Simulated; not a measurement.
# GaS monolayer: filled and empty states in two spectra

GaS monolayer, with a = 3.585 Å in the plane. Calculated with the PBEsol functional (a plane-wave cutoff of 420 eV and 12 × 12 × 1 k-points). Each shell's density of states is weighted with its atomic cross section and its angular factor (linearly polarised light, analyser at 0°) and broadened (Gaussian of 0.6 eV, Lorentzian of 0.2 eV growing by 0.03 eV per eV of depth). Atoms further below the surface count less. The inverse spectrum is the broadened density of empty states without matrix elements.

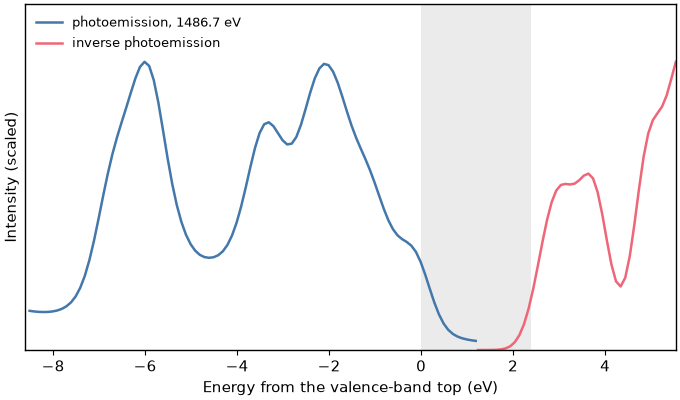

The levels leave a gap of 2.4 eV (shaded). Read at a tenth of each curve's maximum in the plot, the two spectra stand 1.8 eV apart: the photoemission edge reaches 0.5 eV into the gap, where the tails of deeper lines add a background and broadening carries the inverse edge 0.1 eV into the gap. By the density of states the highest filled states are mainly S 3p (66 %) with Ga 4p (23 %).

PBEsol as a rule gives too small a gap.

Cost of the run (SCF, states at listed k-points and DOS, PBEsol, GaS, 4 atoms, k-mesh 12×12×1, cutoff 420 eV): 10 s of wall time on 4 threads of Arm Neoverse V1, shared host.
